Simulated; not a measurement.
**Ag(CO)(vinyl) (C3H3AgO): single points with varied inputs**

Aim: run Ag(CO)(vinyl) (C3H3AgO) under a spread of inputs, and see what each costs and gives.

Program: an electronic-structure code, Gaussian basis. Level of theory: the settings change from run to run. These are calculated values, not measurements.

3 further runs of the same task are left out: 1 that didn't finish, 2 set aside as unsound or not needed. Runs told in other sessions of the task aren't counted.

### 1 The geometry

An earlier r2SCAN-D4/def2-SVP relaxation fixed the geometry. Ag takes a core potential in def2 sets; no spin-orbit term is included.

8 atoms, charge 0, spin multiplicity 1.

Atoms are counted from 1 here; the program's logs count them from 0.

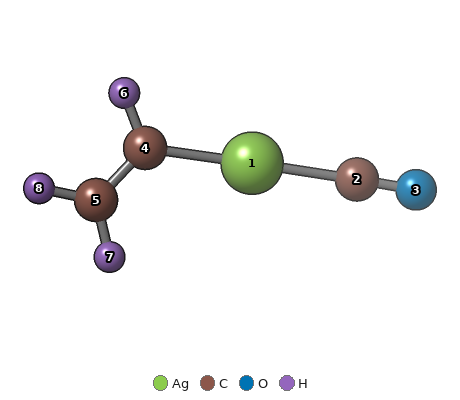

The geometry (silver green, carbon brown, oxygen blue, hydrogen purple); atoms are numbered from 1 in the order of the file.

### 2 CAM-B3LYP/def2-mTZVP

This run has atoms shaken by 0.03 Å, D3(BJ) dispersion.

File in.yaml:

```yaml
crystal:
  periodic: [false, false, false]
  atoms:
    - {symbol: Ag, position_ang: [-0.299669, -0.374444, 0.998604]}
    - {symbol: C, position_ang: [-0.651503, -0.328587, 3.050521]}
    - {symbol: O, position_ang: [-0.894248, -0.136635, 4.174968]}
    - {symbol: C, position_ang: [0.216255, -0.410685, -0.931004]}
    - {symbol: C, position_ang: [0.399971, 0.589592, -1.726321]}
    - {symbol: H, position_ang: [0.306029, -1.457307, -1.394836]}
    - {symbol: H, position_ang: [0.310145, 1.642087, -1.425674]}
    - {symbol: H, position_ang: [0.612483, 0.462517, -2.797658]}
basis:
  gaussian: {orbitals: def2-mTZVP}
hamiltonian: {xc: {name: CAM-B3LYP}, dispersion: d3bj}
scf: {omitted_lower_state_checks: [starts]}
output: {forces: true}
```

Run with:

```console
$ dft run in.yaml --threads 4 --pin off --events-out ev --progress --plain --max-ram 3916MiB
```

The program printed:

```text
Functional definition: CAM-B3LYP
  name "CAM-B3LYP"
  cite "Yanai, Tew & Handy, Chem. Phys. Lett. 393, 51 (2004) doi:10.1016/j.cplett.2004.06.011"
  cite "Iikura, Tsuneda, Yanai & Hirao, J. Chem. Phys. 115, 3540 (2001) doi:10.1063/1.1383587"
  cite "Becke, Phys. Rev. A 38, 3098 (1988) doi:10.1103/PhysRevA.38.3098"
  cite "Lee, Yang & Parr, Phys. Rev. B 37, 785 (1988) doi:10.1103/PhysRevB.37.785"
  cite "Vosko, Wilk & Nusair, Can. J. Phys. 58, 1200 (1980) doi:10.1139/p80-159"
  parameter alpha = 0.19
  parameter beta = 0.46
  parameter omega = 0.33/bohr
  parameter ac = 0.81
  # Exact exchange under (alpha + beta erf(omega r))/r, Becke's under what is left of 1/r.
  exchange = (1 - alpha - beta)*b88_x + beta*b88_x_sr(omega) + alpha*exact_x + beta*exact_x_lr(omega)
  correlation = (1 - ac)*vwn5_c + ac*lyp_c
these checks for a lower state are left out or cut short: starts
1232 factors; integrals over basis functions are off by at most 1.2e-3 eV
327 factors; integrals over basis functions are off by at most 2.9e-5 eV
mean field evaluation 1: about -9195.3436 eV, gradient 6.1e1 eV
mean field evaluation 2: about -9186.3553 eV, gradient 9.2e1 eV
mean field evaluation 4: about -9203.1434 eV, gradient 6.8e0 eV
mean field evaluation 8: about -9203.4053 eV, gradient 6.6e-1 eV
mean field evaluation 16: about -9203.4063 eV, gradient 1.9e-4 eV
mean field -9203.40631548 eV, -338.2189438009 hartree, gradient 6.9e-5 eV, S^2 0.000000; 0 other end points of the search recorded, 0 dependent functions left out
the calculation of the forces begins
reference -9203.40645395 eV, -338.2189488897 hartree; 24, 24 occupied and 99, 99 virtual orbitals, 1232 factors
Total energy: -9203.54620305 eV, -338.2240845746 hartree
Atom 0 at    -0.299669    -0.374444     0.998604 Å, force     0.011205    -0.095108     1.143405 eV/Å
Atom 1 at    -0.651503    -0.328587     3.050521 Å, force    -1.254808     1.001300     4.629747 eV/Å
Atom 2 at    -0.894248    -0.136635     4.174968 Å, force     1.115826    -0.909697    -4.698654 eV/Å
Atom 3 at     0.216255    -0.410685    -0.931004 Å, force    -0.197967    -3.339344     0.088468 eV/Å
Atom 4 at     0.399971     0.589592    -1.726321 Å, force     0.255297     2.197559    -1.987816 eV/Å
Atom 5 at     0.306029    -1.457307    -1.394836 Å, force    -0.053259     1.506254     0.530098 eV/Å
Atom 6 at     0.310145     1.642087    -1.425674 Å, force     0.072193    -0.400673    -0.010257 eV/Å
Atom 7 at     0.612483     0.462517    -2.797658 Å, force     0.051513     0.039709     0.305009 eV/Å
Dipole moment:    -0.196582    -0.054181     0.737112 e Å
Checks for a lower state left out: starts
```

Run time: 2.2 s. Hardware: 4 threads of Arm Neoverse V2, shared host.

Largest force 4.914 eV/Å, dipole 3.67 D.

### 3 PBE0/def2-SVPD

Set apart from the defaults: finite nuclei, D4 dispersion.

File in.yaml:

```yaml
crystal:
  periodic: [false, false, false]
  atoms:
    - {symbol: Ag, position_ang: [-0.239413, -0.376946, 1.072664]}
    - {symbol: C, position_ang: [-0.663982, -0.272599, 3.032960]}
    - {symbol: O, position_ang: [-0.897165, -0.191990, 4.140612]}
    - {symbol: C, position_ang: [0.202208, -0.457735, -0.923384]}
    - {symbol: C, position_ang: [0.376823, 0.604845, -1.732732]}
    - {symbol: H, position_ang: [0.313063, -1.442238, -1.407635]}
    - {symbol: H, position_ang: [0.294509, 1.641124, -1.380100]}
    - {symbol: H, position_ang: [0.613957, 0.495538, -2.802386]}
basis:
  gaussian: {orbitals: def2-SVPD, nuclear_model: gaussian}
hamiltonian: {xc: {name: PBE0}, dispersion: d4}
scf: {omitted_lower_state_checks: [starts]}
```

Launched as before.

The program printed:

```text
Functional definition: PBE0
  name "PBE0"
  cite "Adamo & Barone, J. Chem. Phys. 110, 6158 (1999) doi:10.1063/1.478522"
  cite "Perdew, Burke & Ernzerhof, Phys. Rev. Lett. 77, 3865 (1996) doi:10.1103/PhysRevLett.77.3865"
  parent pbe
  parameter a = 0.25
  parameter kappa = 0.804
  parameter beta = 0.06672455060314922
  exchange = (1 - a)*pbe_x(kappa = kappa, mu = beta*pi^2/3) + a*exact_x
  correlation = pbe_c(beta = beta)
these checks for a lower state are left out or cut short: starts
1236 factors; their error is unknown
mean field evaluation 1: about -9187.2065 eV, gradient 5.4e1 eV
mean field evaluation 2: about -9148.8994 eV, gradient 1.2e2 eV
mean field evaluation 4: about -9194.2086 eV, gradient 9.1e0 eV
mean field evaluation 8: about -9194.3553 eV, gradient 7.4e-2 eV
mean field evaluation 16: about -9194.4255 eV, gradient 3.4e-5 eV
mean field -9194.42554341 eV, -337.8889065150 hartree, gradient 3.4e-5 eV, S^2 0.000000; 0 other end points of the search recorded, 0 dependent functions left out
reference -9194.42558582 eV, -337.8889080733 hartree; 24, 24 occupied and 117, 117 virtual orbitals, 1236 factors
Total energy: -9194.56163457 eV, -337.8939077728 hartree
Checks for a lower state left out: starts
```

Run time: 1.1 s. Hardware: 4 threads of Arm Neoverse V2, shared host.

### 4 r2SCAN0/def2-SVP

This run has coordinates scaled by 0.92, density fitting with def2-universal-jkfit, D3(BJ) dispersion, high accuracy.

File in.yaml:

```yaml
crystal:
  periodic: [false, false, false]
  atoms:
    - {symbol: Ag, position_ang: [-0.220260, -0.346790, 0.986851]}
    - {symbol: C, position_ang: [-0.610863, -0.250791, 2.790324]}
    - {symbol: O, position_ang: [-0.825392, -0.176631, 3.809363]}
    - {symbol: C, position_ang: [0.186032, -0.421116, -0.849513]}
    - {symbol: C, position_ang: [0.346677, 0.556458, -1.594114]}
    - {symbol: H, position_ang: [0.288018, -1.326859, -1.295024]}
    - {symbol: H, position_ang: [0.270948, 1.509834, -1.269692]}
    - {symbol: H, position_ang: [0.564840, 0.455895, -2.578195]}
basis:
  gaussian: {orbitals: def2-SVP, fitting: {mean_field: def2-universal-jkfit}}
hamiltonian: {xc: {name: r2SCAN0}, dispersion: d3bj}
accuracy: high
scf: {omitted_lower_state_checks: [starts]}
output: {forces: true}
```

Same command.

The program printed:

```text
Warning: the engine holds no damping parameters fitted to this dispersion correction and functional, so the run takes those fitted to r2scan0 beside the three-body term, which d3bj leaves out (hamiltonian.dispersion, under Limitations)
Functional definition: r2SCAN0
  name "r2SCAN0"
  cite "Bursch, Neugebauer, Ehlert & Grimme, J. Chem. Phys. 156, 134105 (2022) doi:10.1063/5.0086040"
  cite "Furness, Kaplan, Ning, Perdew & Sun, J. Phys. Chem. Lett. 11, 8208 (2020) doi:10.1021/acs.jpclett.0c02405"
  cite "Furness, Kaplan, Ning, Perdew & Sun, J. Phys. Chem. Lett. 11, 9248 (2020) doi:10.1021/acs.jpclett.0c03077"
  parent r2scan
  parameter a = 0.25
  parameter k0 = 0.174
  parameter k1 = 0.065
  parameter a1 = 4.9479
  exchange = (1 - a)*r2scan_x(k0 = k0, k1 = k1, a1 = a1) + a*exact_x
  correlation = r2scan_c
these checks for a lower state are left out or cut short: starts
611 factors; integrals over basis functions are off by at most 1.8e-1 eV
mean field evaluation 1: about -9187.7582 eV, gradient 5.4e1 eV
mean field evaluation 2: about -9175.0250 eV, gradient 8.8e1 eV
mean field evaluation 4: about -9194.9579 eV, gradient 4.7e0 eV
mean field evaluation 8: about -9195.0004 eV, gradient 8.2e-2 eV
mean field evaluation 16: about -9195.0004 eV, gradient 2.3e-5 eV
mean field -9195.00043374 eV, -337.9100333446 hartree, gradient 3.1e-8 eV, S^2 0.000000; 0 other end points of the search recorded, 0 dependent functions left out
the calculation of the forces begins
reference -9195.00043476 eV, -337.9100333823 hartree; 24, 24 occupied and 78, 78 virtual orbitals, 611 factors
Total energy: -9195.05640734 eV, -337.9120903367 hartree
Atom 0 at    -0.220260    -0.346790     0.986851 Å, force    -0.136476    -0.107222     0.561588 eV/Å
Atom 1 at    -0.610863    -0.250791     2.790324 Å, force     2.234913    -0.823244   -10.700003 eV/Å
Atom 2 at    -0.825392    -0.176631     3.809363 Å, force    -2.950300     1.008131    14.000527 eV/Å
Atom 3 at     0.186032    -0.421116    -0.849513 Å, force    -0.638677    -3.575402     2.936873 eV/Å
Atom 4 at     0.346677     0.556458    -1.594114 Å, force     0.579839     3.434193    -2.683398 eV/Å
Atom 5 at     0.288018    -1.326859    -1.295024 Å, force     0.361946    -3.272410    -1.573043 eV/Å
Atom 6 at     0.270948     1.509834    -1.269692 Å, force    -0.255401     3.611118     1.089856 eV/Å
Atom 7 at     0.564840     0.455895    -2.578195 Å, force     0.804156    -0.275165    -3.632401 eV/Å
Dipole moment:    -0.145295     0.002270     0.661162 e Å
Checks for a lower state left out: starts
```

Wall time 4 s (4 threads of Arm Neoverse V2, shared host).

Largest force 14.343 eV/Å, dipole 3.25 D.

### 5 All runs side by side

```tsv
level	charge	multiplicity	geometry	functions	energy (eV)	time
CAM-B3LYP/def2-mTZVP	0	1	shaken	123	-9203.546	2.2 s
PBE0/def2-SVPD	0	1	relaxed	141	-9194.562	1.1 s
r2SCAN0/def2-SVP	0	1	scaled	102	-9195.056	4 s
```

### 6 Outcome

| quantity | value |
| --- | --- |
| runs | 3 |
| quickest | PBE0/def2-SVPD, 1.1 s |
| slowest | r2SCAN0/def2-SVP, 4 s |

**Reading.** The runs differ in state or geometry as well as level, so their energies can't be set against each other. r2SCAN0/def2-SVP took 3 times as long as PBE0/def2-SVPD. The jobs differ in tasks and options as well as level.
